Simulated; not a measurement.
# Charge state −1 of N_i (6-fold void) in AlN (F-43m), part 2 of 2

One charge state (−1) of a self-interstitial in AlN (F-43m), run in a cell of 54 host atoms with 1 N put in.

Plane-wave PAW DFT, r2SCAN; relaxation and single points of a defect supercell at fixed charge in a uniform background.

So far: The structure; Relaxation, r2SCAN.

## (2) Relaxation, r2SCAN (continued)

Level of this step: plane-wave PAW DFT, r2SCAN; relaxation of all atoms of a defect supercell at fixed charge in a uniform background; PAW set soft_1.

Relaxation path:

| step | energy less that of the first step (eV) | largest force component (eV/Å) |
| --- | --- | --- |
| 1 | 0.0000 | 6.9359 |
| 2 | -3.0553 | 3.9966 |
| 3 | -4.3338 | 0.7003 |
| 4 | -4.5856 | 0.9410 |
| 5 | -4.9594 | 2.4249 |
| 6 | -5.5144 | 0.9555 |
| 7 | -5.7733 | 1.4879 |
| 8 | -5.6489 | 1.3378 |
| 9 | -5.8825 | 0.3753 |
| 10 | -5.9192 | 0.3700 |
| 11 | -5.9438 | 0.1467 |
| 12 | -5.9471 | 0.0891 |
| 13 | -5.9448 | 0.0805 |
| 14 | -5.9487 | 0.0312 |
| 15 | -5.9491 | 0.0236 |
| 16 | -5.9492 | 0.0135 |

Relaxation steps 8, 13 were tried and not accepted.

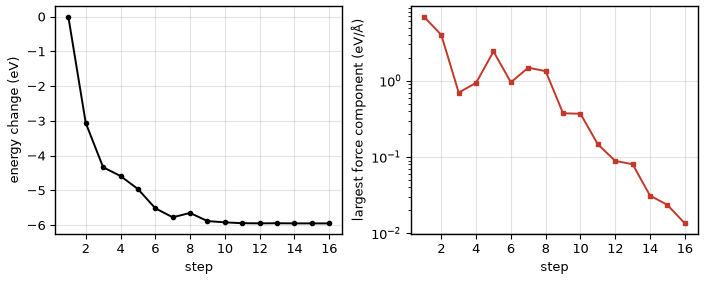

Energy and largest force along the relaxation.

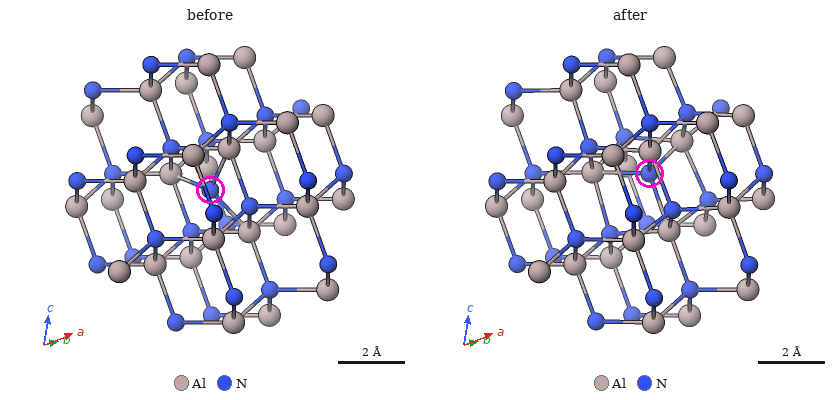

Before and after: the atoms that start within 5 Å of the centre. N55, which moves most, is ringed if it is among them.

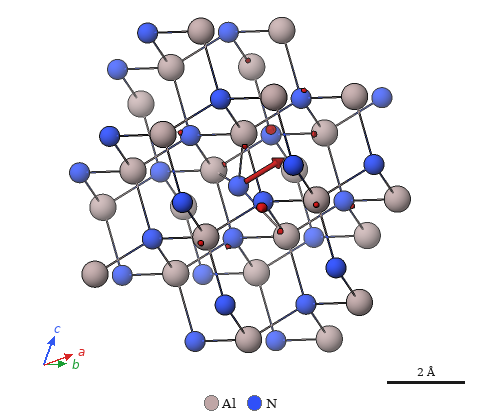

Displacements in the relaxation from the typed sites near the centre, exaggerated, the mean shift taken out; the longest in the cell stands for 0.95 Å.

The atoms that moved most (Å, from the sites as typed, ahead of the random displacement, the mean shift of all atoms taken out):

| atom | dx | dy | dz | length |
| --- | --- | --- | --- | --- |
| N55 | 0.536 | 0.556 | 0.555 | 0.951 |
| N2 | -0.266 | -0.009 | -0.009 | 0.266 |
| N46 | 0.248 | -0.012 | -0.012 | 0.248 |
| Al9 | 0.050 | -0.068 | -0.067 | 0.108 |
| Al3 | -0.065 | -0.073 | 0.045 | 0.107 |
| Al7 | -0.064 | 0.045 | -0.073 | 0.107 |
| N40 | -0.006 | -0.009 | -0.098 | 0.098 |
| N44 | -0.006 | -0.098 | -0.009 | 0.098 |

The largest force component ends at 0.0135 eV/Å, within the tolerance of 0.02 eV/Å. The energy fell by 5.95 eV, counted from the randomly displaced start.

Neighbours of N55 at the end:

| atom | distance (Å) |
| --- | --- |
| Al9 | 1.841 |
| Al3 | 1.858 |
| Al7 | 1.858 |
| Al45 | 1.874 |
| N4 | 2.261 |
| N8 | 2.262 |
| N40 | 2.291 |
| N44 | 2.292 |

## (3) Levels and charges at this geometry

The relaxed structure is kept and the sampling changed to a 2×2×2 shifted mesh. This run also reports how far each state near the gap is spread, and the spin density at the nuclei.

The sampling is now a 2×2×2 shifted mesh.

Input file qm1_M2.point/input.yaml:

```yaml
crystal:
  checkpoint: "../qm1_M2.relax.run"
  host: checkpoint
total_charge: -1
basis:
  ecutwfc: 500
  xc_grid: 2
hamiltonian:
  xc: r2scan
  pseudopotentials: { kind: paw, paw: { folder: soft_1 } }
kpoints:
  mp_grid: { grid: [2, 2, 2], shift: [0.5, 0.5, 0.5] }
magnetization:
  spin_polarized: true
  initial_magnetization: 2
  spin_locking: { lock_magnetization: hard }
scf:
  occupations: { method: fermi_dirac, width: 0.01 }
  max_iter: 100
output:
  forces: true
  eigenvalues: true
  charged_corrections:
    epsilon: 4.64
    static_epsilon: 8.51
    defect_position: [0.875, 0.208333, 0.208333]
  eigenstates: { localisation: true }
  populations: true
  efg: {}
  band_densities: [{ bands: [v1, v1] }, { bands: [c1, c1] }]
  write_density: true
  write_potential: true
  volumetric_format: npy
checkpoint:
  read: "../qm1_M2.relax.run"
  write: "../qm1_M2.point.run"
  compress: false
  write_wavefunctions: false
  write_every: 100000
```

On the command line:

```console
$ dft run input.yaml --threads 4 --pin off --max-ram 7536MiB --backend cpu --events-out ev --progress --plain --runs-dir out
```

Numbers of over 12 decimals in the logs are rounded to 6 here.

The log of the run:

```text
[...]
crystal.checkpoint: the structure is that of <dir>, a `relax` run, at its step 16: its result, under r2scan at a charge of -1 e; 55 atoms read, 0 with a starting moment; crystal.structure_sha256 for this input is
[...]
Crystal: 55 atoms, lattice volume = 563.102 Å³
Basis set: ecut = 500 eV, 14331 PW (Γ), exchange–correlation on 144×144×144 points (8 copies of the dense FFT grid, shifted against one another)
Bands: 167, of which v1, the nominal top of the filled ones, is band 111 counted from 1 (110 counted from 0)
Symmetry: 1 space group operations
[...]
k-points: 4 of 8 (time reversal used)
[...]
Stability of the state it starts from, as read at its close in the collinear treatment: not read, because the mixer in use, unlike msr1, does not test its closes by its own steps (another_mixer); its run was given moments
Starting moments: Σ|m| = 2 μB on 55 of 55 sites; this step starts from the density that it was given
[...]
SCF iter   9: F=-25436.576621 eV  HF=-25436.576621 eV  |F-HF|=8.84e-10  |Δ(HF+E_count)|=   6.52e-8  Δρ=1.94e-6 (↑1.94e-6 ↓1.94e-6)  dr2=5.35e-8  dr2_τ=8.07e-10  dr2_m=1.26e-9  M=2.000 μB ∫|m|=2.200 μB  ethr=4.50e-11  ⟨swp⟩=20.1  Hψ=10224  notcnv=0
SCF 1 converged in 9 iterations: F = -25436.576621 eV  dr2 = 5.35e-8
[...]
this state was not tested for a lower state beside it, because the mixer in use, unlike msr1, does not test its closes by its own steps (another_mixer; see scf.mixing.algorithm and scf.lower_state_search)
SCF converged after 9 iterations
Magnetization: 2.0000 μB (112.0000 up, 110.0000 down)
Absolute magnetization: 2.2036 μB (∫|ρ↑−ρ↓|, with the PAW one-centre terms)
[...]
Per-site moments (μB) at R_I (Å): [(0.000161531, 0.747571), (-0.00157304, 0.745563), (0.0033599, 0.766293), [... 52 left out ...]
Free energy (F): -25436.576621 eV
[...]
Internal energy: -25436.576621 eV  (E = F + TS)
E sigma→0 (E₀):  -25436.576621 eV
Fermi energy:    8.993780 (↑ 9.674784, ↓ 8.993780) eV
[...]
--- Forces (eV/Å), atoms counted from 1 ---
  atom   1  Al     0.05342711     0.02115330     0.02074990
  atom   2  N     -0.03648975    -0.07045354    -0.07063327
  atom   3  Al     0.01624493     0.01848619     0.05535317
  [... 3 atoms left out ...]
  atom   7  Al     0.01309747     0.05608158     0.01761839
  [... 1 atom left out ...]
  atom   9  Al     0.04284660     0.05057975     0.04731289
  [... 29 atoms left out ...]
  atom  39  Al     0.02766474     0.03054102     0.06363940
  atom  40  N     -0.06058982    -0.05146352    -0.08026190
  [... 2 atoms left out ...]
  atom  43  Al     0.02726214     0.06321172     0.03008101
  atom  44  N     -0.06034191    -0.08339948    -0.05195890
  atom  45  Al    -0.01291246     0.06907833     0.06620159
  [... 9 atoms left out ...]
  atom  55  N     -0.00339264    -0.10146111    -0.09546106
  max |Σ_I F_I| component: 2.59e-2 eV/Å
--- PAW observables at the nuclei: V_zz in 10²¹ V/m², potentials from the cell's mean, atoms counted from 1 ---
  [... 2 lines on atoms farther from the defect left out ...]
  atom   2  N  V_zz =    -2.500764   η = 0.2598   by run symmetry: allowed
            electrostatic potential = -517.452950 V   contact ρ = 1411.343114 e/Å³   contact ρ_s (e/Å³): all electrons -0.060675, valence -0.060460
  atom   3  Al V_zz =    -2.910644   η = 0.5598   by run symmetry: allowed
[...]
atom   7  Al V_zz =    -2.894094   η = 0.5591   by run symmetry: allowed
[...]
atom   9  Al V_zz =    -3.236957   η = 0.5279   by run symmetry: allowed
[...]
atom  39  Al V_zz =    +0.453743   η = 0.9921   by run symmetry: allowed
[...]
atom  40  N  V_zz =    -0.668917   η = 0.8539   by run symmetry: allowed
[...]
atom  43  Al V_zz =    +0.454202   η = 0.9946   by run symmetry: allowed
[...]
atom  44  N  V_zz =    -0.661801   η = 0.8380   by run symmetry: allowed
[...]
atom  45  Al V_zz =    -2.543194   η = 0.5304   by run symmetry: allowed
[...]
atom  55  N  V_zz =    -9.775053   η = 0.0047   by run symmetry: allowed
[...]
--- Charged-cell corrections in eV (Makov–Payne, q = -1.000 e, ε = 4.640 of the electrons, 8.510 with the ions) ---
[...]
E_corr1          = +0.542727  (monopole, q²α_M/2εL)
  F Makov-Payne    = n/a  (the rows are of the electrons' constant alone; dft place-levels tells what screens the charge)
[...]
--- Band table (eV; the first three rows and the last of 8) ---
[...]
[... further k-points left out ...]
--- Löwdin populations: 55 sites ---
  site symbol       q [e]    m [muB]
     0     Al      1.9016    -0.0003
     1      N      6.0642    -0.0010
     2     Al      1.8853    -0.0212
  [... 3 atoms left out ...]
     6     Al      1.8853    -0.0211
  [... 1 atom left out ...]
     8     Al      1.8851    -0.0227
  [... 29 atoms left out ...]
    38     Al      1.9002     0.0041
    39      N      5.9931     0.1873
  [... 2 atoms left out ...]
    42     Al      1.9002     0.0041
    43      N      5.9935     0.1864
    44     Al      1.8857    -0.0196
  [... 9 atoms left out ...]
    54      N      5.7173     1.1451
  spilling = 0.008241 (of n_electrons = 222.000000)
--- Band densities, each state counted as filled ---
  window                                       electrons  max residual (eV)  cut levels
  bands: [v1, v1]                    1.000000 + 1.000000             3.2e-4           0
  bands: [c1, c1]                    1.000000 + 1.000000             3.1e-4           0
```

Wall time 2.2 min (4 threads of Intel Xeon Platinum 8259CL at 2.50GHz (Skylake/Cascade Lake), shared host); peak memory 3 GiB; 8 min of CPU time.

Under r2SCAN at a 2×2×2 shifted mesh the largest force component on this structure is 0.10 eV/Å, so it isn't at rest in these settings.

States next to the filling edge at the first k-point, on the run's own zero (eigenstates.tsv). The participation number counts the atoms that a state is spread over, of 55; bands count from 0.

| spin | band | energy (eV) | occupation | participation | largest share on | share |
| --- | --- | --- | --- | --- | --- | --- |
| down | 104 | 6.572 | 1.00 | 18.5 | N40 | 0.13 |
| down | 105 | 6.638 | 1.00 | 20.0 | N46 | 0.13 |
| down | 106 | 6.640 | 1.00 | 19.2 | N4 | 0.12 |
| down | 107 | 6.839 | 1.00 | 20.3 | N28 | 0.12 |
| down | 108 | 6.846 | 1.00 | 18.8 | N2 | 0.14 |
| down | 109 | 8.143 | 1.00 | 4.8 | N55 | 0.37 |
| down | 110 | 9.712 | 0.00 | 4.6 | N55 | 0.43 |
| down | 111 | 9.780 | 0.00 | 4.8 | N55 | 0.42 |
| down | 112 | 11.943 | 0.00 | 46.3 | Al37 | 0.03 |
| down | 113 | 12.020 | 0.00 | 50.0 | Al27 | 0.03 |
| down | 114 | 12.045 | 0.00 | 49.6 | Al1 | 0.03 |
| up | 106 | 6.568 | 1.00 | 21.8 | N46 | 0.14 |
| up | 107 | 6.781 | 1.00 | 20.6 | N28 | 0.13 |
| up | 108 | 6.782 | 1.00 | 14.9 | N2 | 0.17 |
| up | 109 | 7.733 | 1.00 | 6.2 | N55 | 0.34 |
| up | 110 | 7.958 | 1.00 | 7.3 | N55 | 0.32 |
| up | 111 | 8.006 | 1.00 | 6.3 | N55 | 0.33 |
| up | 112 | 11.929 | 0.00 | 46.4 | Al37 | 0.03 |
| up | 113 | 11.966 | 0.00 | 50.1 | Al37 | 0.03 |
| up | 114 | 12.022 | 0.00 | 49.9 | Al37 | 0.03 |
| up | 115 | 12.232 | 0.00 | 52.3 | N36 | 0.03 |
| up | 116 | 12.738 | 0.00 | 50.0 | Al11 | 0.03 |

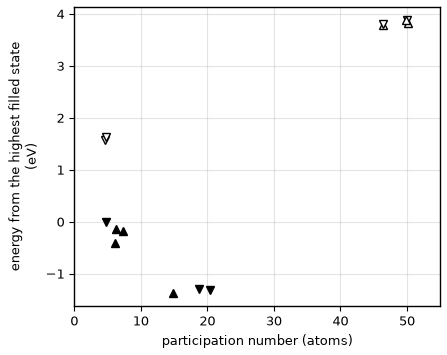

States next to the filling edge at the first k-point: energy against spread. Filled marks are occupied, open marks empty; triangles up and down are the spins.

Under r2SCAN at the first k-point of a 2×2×2 shifted mesh, the highest filled state is spin down, spread over 5 of 55 atoms, and the lowest empty one, 1.57 eV above it, is spin down, spread over 5 of 55 atoms.

Löwdin populations of the atoms near the centre, and their excess over far atoms of the same element, which can also hold differences between inequivalent host sites (the log counts sites from 0):

| atom | distance from the centre (Å) | electrons | excess |
| --- | --- | --- | --- |
| N55 | 0.95 | 5.717 | -0.340 |
| Al3 | 1.75 | 1.885 | -0.011 |
| Al7 | 1.76 | 1.885 | -0.011 |
| Al45 | 1.82 | 1.886 | -0.011 |
| N40 | 1.89 | 5.993 | -0.065 |
| N44 | 1.90 | 5.993 | -0.064 |
| N2 | 2.05 | 6.064 | 0.006 |
| Al9 | 2.79 | 1.885 | -0.011 |

The largest moments in the atoms' spheres: N55 0.87, N4 0.16, N8 0.16, N40 0.15, N44 0.14, N18 0.01 μB.

Contact couplings A = (2/3) μ0 ge μB gN μN ρs / (2S h), for each element's most abundant magnetic isotope:

| atom | isotope | distance from the centre (Å) | contact spin density (e/Å³) | A (MHz) |
| --- | --- | --- | --- | --- |
| N4 | 14N | 2.91 | 0.847 | 20.3 |
| N8 | 14N | 2.92 | 0.844 | 20.2 |
| Al9 | 27Al | 2.79 | -0.229 | -19.7 |
| Al3 | 27Al | 1.75 | -0.222 | -19.2 |
| Al7 | 27Al | 1.76 | -0.222 | -19.2 |
| N55 | 14N | 0.95 | 0.772 | 18.5 |
| Al45 | 27Al | 1.82 | -0.214 | -18.5 |
| N40 | 14N | 1.89 | 0.760 | 18.2 |
| N44 | 14N | 1.90 | 0.758 | 18.1 |
| Al13 | 27Al | 4.18 | 0.0361 | 3.1 |

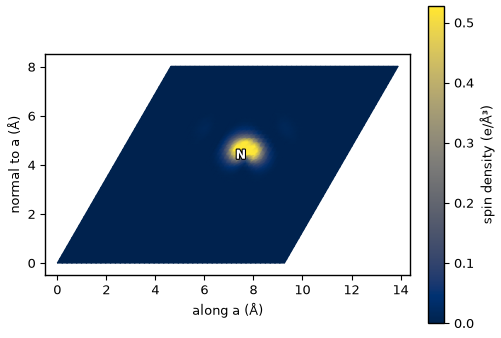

Spin density in the ac plane at fractional y = 0.208, through the centre, with atoms of N within 0.45 Å of it.

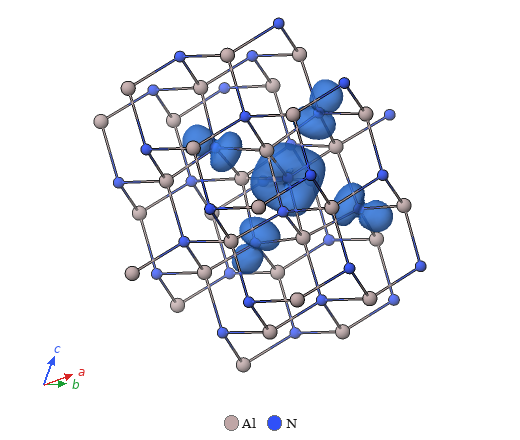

Surface of spin density = 0.049 e/Å³, which holds about 70 % of the integral of its size. Atoms within 5.5 Å of the centre are drawn.

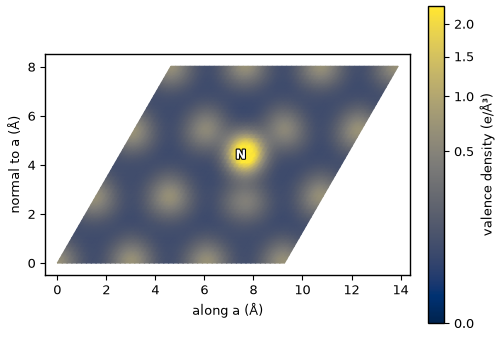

Valence density in the ac plane at fractional y = 0.208, through the centre, with atoms of N within 0.45 Å of it. It is the smooth field of the valence electrons, not physical close to the nuclei. The colour scale is stretched toward low values.

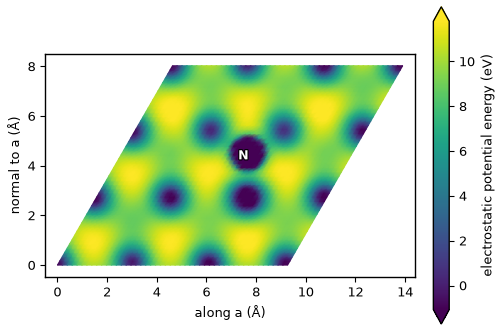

Electrostatic potential energy in the ac plane at fractional y = 0.208, through the centre, with atoms of N within 0.45 Å of it. With pseudopotentials it is smooth inside the atoms' cores, unlike the true potential.

From the caveats of place-levels on the r2SCAN run of this state at a 2×2×2 shifted mesh, each cut to its opening words:

- charge −1 (2 μB): its displacements don't fall off away from the defect: farther atoms stand 0.022 Å off the host's places
- charge −1 (2 μB): flagged: stability check not made

## (4) Outcome

```json
{
 "charge": "−1",
 "total moment": "2.00 μB, locked in the input",
 "energy over the lowest state of this charge, uncorrected": "0.88 eV",
 "energy gained in the first finished relaxation of this state as set up": "5.95 eV, from the start as set up",
 "largest displacement from the places given at the start": "0.95 Å",
 "neighbours of N55": "Al 1.84, Al 1.86, Al 1.86, Al 1.87, N 2.26, N 2.26, N 2.29, N 2.29 Å",
 "correction by place-levels, image charge and alignment (r2SCAN)": "0.16 eV",
 "highest filled state at the first k-point": "spin down, spread over 5 of 55 atoms",
 "lowest empty state at the first k-point": "1.57 eV above it, spin down, spread over 5 of 55 atoms",
 "largest moment in an atom's sphere": "0.87 μB on N55",
 "largest contact hyperfine coupling": "20 MHz (14N, N4)"
}
```

In words: At charge −1 the cell relaxes by 5.95 eV from its start (a figure that depends in part on that start) in its first finished relaxation; after the last one (r2SCAN) atoms stand up to 0.95 Å from the places given at the start; at the first k-point the highest filled state is spread over 5 of 55 atoms and the lowest empty one lies 1.57 eV above it. place-levels (r2SCAN) holds charge −1 at 0 μB (lowest) and 2 μB (0.88 eV over the lowest), and puts (0/−1) at 3.42 eV and (−1/−2) at 4.05 eV above the valence top, with a gap of 3.92 eV. Another run of this charge, with another spin or start, lies 0.88 eV lower under r2SCAN at a 2×2×2 shifted mesh, so this is not the ground state. The energy fell by 5.949 eV from the randomly displaced start; against the sites as typed, N55 ends farthest off, by 0.95 Å, once the mean shift is taken out. N55 ends 0.95 Å from where it was put, so the defect's name tells the start alone. Limits: r2SCAN makes the gap too small and tends to spread out bound carriers; force components of up to 0.10 eV/Å remain in a run at the final settings.

[Logs are printed without paths, hosts, clocks, repeated set-up lines and the standing remarks that a program may print on its own settings, such as how far it seeks lower states.]

[Hosts, paths, dates, database ids (printed as entryN), source tags and the programs' standing remarks are cut or masked in the printed files.]

[A defect's name tells the site on which it was built; relaxed atoms can leave that site.]

[For some hosts the program warned that the k-mesh of the response run may be too coarse for force constants and the static dielectric constant; such warnings are not shown here.]
